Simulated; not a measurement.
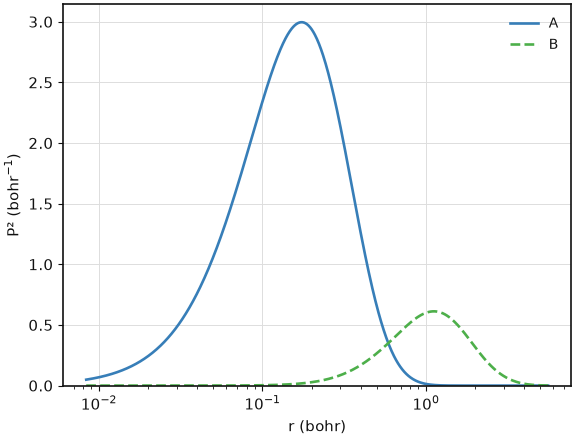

System: C⁺ (Z = 6, 5 electrons), configuration [He] 2s2 2p1 (2p1/2: 1). Level of theory: Dirac Kohn-Sham, RPBE, spin-unpolarised, spherical densities, point nucleus. Computed with the in-house radial solver.

```
Z 6
configuration [He] 2s2 2p1 3s0 3p0
relativity Dirac
functional rpbe,pbe
spin unpolarised
j_filling energy
nucleus point
c 137.035999084
```

The plot shows the radial probability densities P² (large components) of 1s and 2p1/2.

Q: Which curve belongs to which orbital?

Answer: A is 1s; B is 2p1/2. 1s: outer maximum at 0.174 bohr, ⟨r⟩ = 0.270 bohr, 0 nodes, eigenvalue −288.7 eV; 2p1/2: outer maximum at 1.12 bohr, ⟨r⟩ = 1.51 bohr, 0 nodes, eigenvalue −17.0 eV.

Time and hardware: the run behind this needed 0.05 s of wall time on one thread (processor not recorded).
